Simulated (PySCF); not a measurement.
**H2CO (formaldehyde) at CCSD(T)/STO-3G**

Aim: the vertical ionisation energy of H2CO (formaldehyde) at CCSD(T)/STO-3G, from 2 runs. The job is set up through a Python script.

The results are computed with PySCF 2.14.0.

13 further runs of the same task are left out: 2 that didn't finish, 11 set aside as unsound or not needed.

**Measured values to compare with.**

From NIST CCCBDB, for the gas: vertical ionisation energy 10.88 eV.

How close the calculation comes is told below.

## Step 1: Starting point

H2CO: 4 atoms, total charge 0, spin state singlet. As SMILES, `C=O`. The coordinates come from a PBE0-D4/def2-TZVP relaxation.

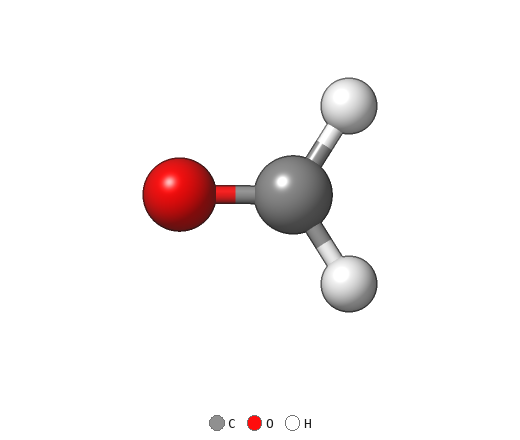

Viewed from a chosen angle; carbon grey, oxygen red, hydrogen white.

## Step 2: A single-point energy at CCSD(T)/STO-3G

calc.py reads:

```python
from pyscf import gto, scf, cc

mol = gto.Mole()
mol.atom = '''
C   -0.002800  -0.002200  -0.003300
O    0.692000   0.544400   0.801300
H   -0.544800   0.559700  -0.790500
H   -0.144300  -1.101900  -0.007500
'''
mol.max_memory = 1860
mol.verbose = 3
mol.charge = 0
mol.basis = 'sto-3g'
mol.build()

mf = scf.RHF(mol)
mf.conv_tol = 1e-10
mf.kernel()
if not mf.converged:
    mf = mf.newton().run(mf.mo_coeff, mf.mo_occ)

mycc = cc.CCSD(mf, frozen=2)
mycc.kernel()
e_t = mycc.ccsd_t()
energy = mycc.e_tot + e_t
print('E(%s) = %.9f' % ('CCSD(T)', energy))
```

Started as:

```sh
$ OMP_NUM_THREADS=1 python calc.py
```

The log of the run:

```text
converged SCF energy = -112.353177641695
E(CCSD) = -112.4926535261156  E_corr = -0.1394758844206107
CCSD(T) correction = -0.00190533117888126
E(CCSD(T)) = -112.494558857
```

Run time: 0.6 s. Hardware: 1 thread of Intel Xeon Platinum 8488C (Sapphire Rapids), shared host; peak memory 0.1 GiB.

## Step 3: The doublet cation, same level

calc.py reads:

```python
from pyscf import gto, cc

system = gto.Mole()
system.atom = [
    ('C', (-0.002800, -0.002200, -0.003300)),
    ('O', (0.692000, 0.544400, 0.801300)),
    ('H', (-0.544800, 0.559700, -0.790500)),
    ('H', (-0.144300, -1.101900, -0.007500)),
]
system.verbose = 3
system.charge = 1
system.basis = 'sto-3g'
system.spin = 1
system.max_memory = 1860
system.build()

calc0 = system.UHF()
calc0.conv_tol = 1e-10
calc0.kernel()
if not calc0.converged:
    calc0 = calc0.newton().run(calc0.mo_coeff, calc0.mo_occ)

mycc = cc.CCSD(calc0, frozen=2)
mycc.kernel()
e_t = mycc.ccsd_t()
energy = mycc.e_tot + e_t
print(f'total energy: {energy:.8f} hartree')
```

Started as:

```sh
$ OMP_NUM_THREADS=1 python calc.py
```

The log of the run:

```text
converged SCF energy = -112.081109051489  <S^2> = 0.84293741  2S+1 = 2.0908729
E(UCCSD) = -112.2012797728506  E_corr = -0.1201707213616081
UCCSD(T) correction = -0.00256300487895712
total energy: -112.20384278 hartree
```

It took 0.74 s on 1 thread of Intel Xeon Platinum 8488C (Sapphire Rapids), shared host; peak memory 0.12 GiB.

## Step 4: Summary of results

At CCSD(T)/STO-3G, 2 core orbitals frozen:

| quantity | value |
| --- | --- |
| singlet H2CO: total energy | -112.49456 Eh |
| singlet H2CO: dipole moment (Hartree–Fock density) | 1.50 D |
| singlet H2CO: HOMO energy (Hartree–Fock orbitals) | -9.58 eV |
| singlet H2CO: LUMO energy (Hartree–Fock orbitals) | 7.91 eV |
| singlet H2CO: HOMO–LUMO gap (Hartree–Fock orbitals) | 17.49 eV |
| singlet H2CO: correlation energy (2 core orbitals frozen) | -141.4 mEh |
| singlet H2CO: (T) correction | -1.91 mEh |
| singlet H2CO: T1 diagnostic | 0.010 |
| doublet cation: total energy | -112.20384 Eh |
| doublet cation: HOMO energy (Hartree–Fock orbitals) (highest over α and β) | -23.51 eV |
| doublet cation: LUMO energy (Hartree–Fock orbitals) (lowest over α and β) | -5.27 eV |
| doublet cation: correlation energy (2 core orbitals frozen) | -122.7 mEh |
| doublet cation: (T) correction | -2.56 mEh |
| doublet cation: ⟨S²⟩ of the reference determinant | 0.843 |
| doublet cation: T1 diagnostic | 0.040 |
| vertical ionisation energy (to the doublet cation) | 7.911 eV |

What this shows: The vertical ionisation energy comes to 7.91 eV (763 kJ/mol). The measured vertical value is 10.88 eV (NIST CCCBDB): this level is 2.97 eV (27 %) too low. In a minimal basis such a difference can be off by several eV, whatever the method. Mulliken charges (singlet H2CO) of the mean-field density run from -0.20 on O2 to +0.09 on C1; they depend strongly on the basis. The triples (singlet H2CO) make up 1.3 % of the correlation energy. The triples (doublet cation) make up 2.1 % of the correlation energy.
